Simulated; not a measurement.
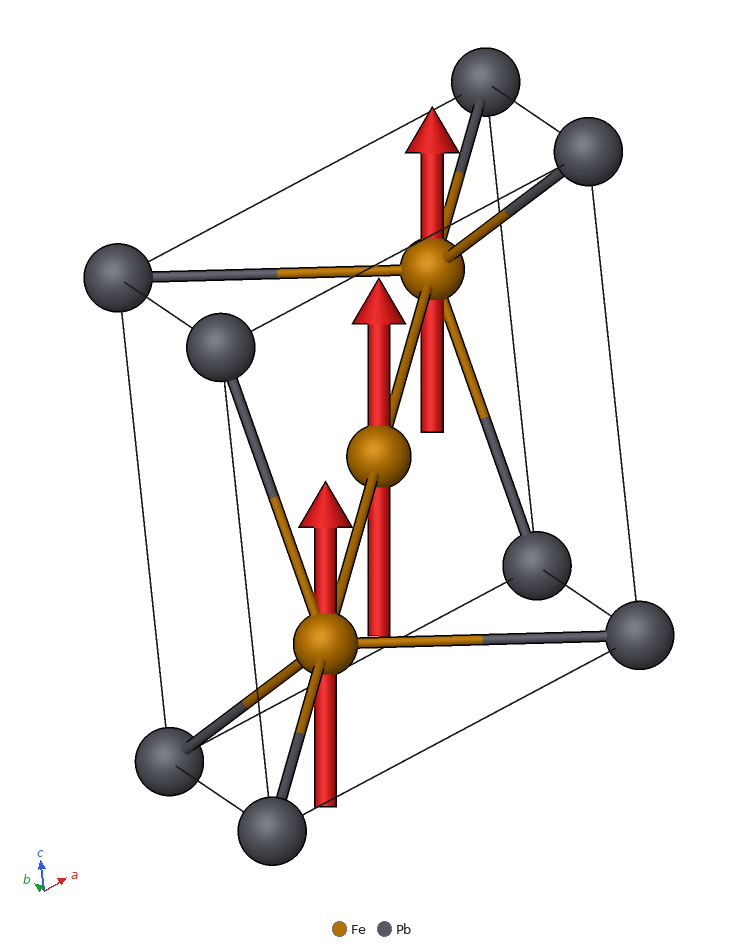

The structure above is drawn in ball-and-stick style and viewed slightly off an axis. The frame is the simulation cell; atoms at its boundary are shown with their periodic copies. Arrows are the site magnetic moments above 0.25 μB; longer means larger, and red and blue are up and down (without spin-orbit coupling the axis itself is arbitrary).

This is the state reached for Fe₃Pb. Run with DFT PBEsol, scalar-relativistic, plane waves, PAW and these settings: E_cut = 420 eV, k-grid 12×12×12, Gaussian smearing of 0.1 eV, collinear spins.

What order do the moments form, and how large are they?

Ferromagnetic (within this cell). Site moments: 3 Fe +2.0 to +2.6 μB. The net spin moment of the whole cell is 6.5 μB.

It goes back to a structure listed in the Materials Project, with elements exchanged, so it need not be a known form of the compound. The geometry was optimised with the program, DFT PBEsol, scalar-relativistic, plane waves, PAW.

The PBEsol cell relaxation behind this (4 atoms in its input) took 37 s of wall time on one thread of Intel Xeon 6975P-C (Granite Rapids), with a peak memory of 0.62 GiB. The host was shared, so the time is rough. The program was a development build.
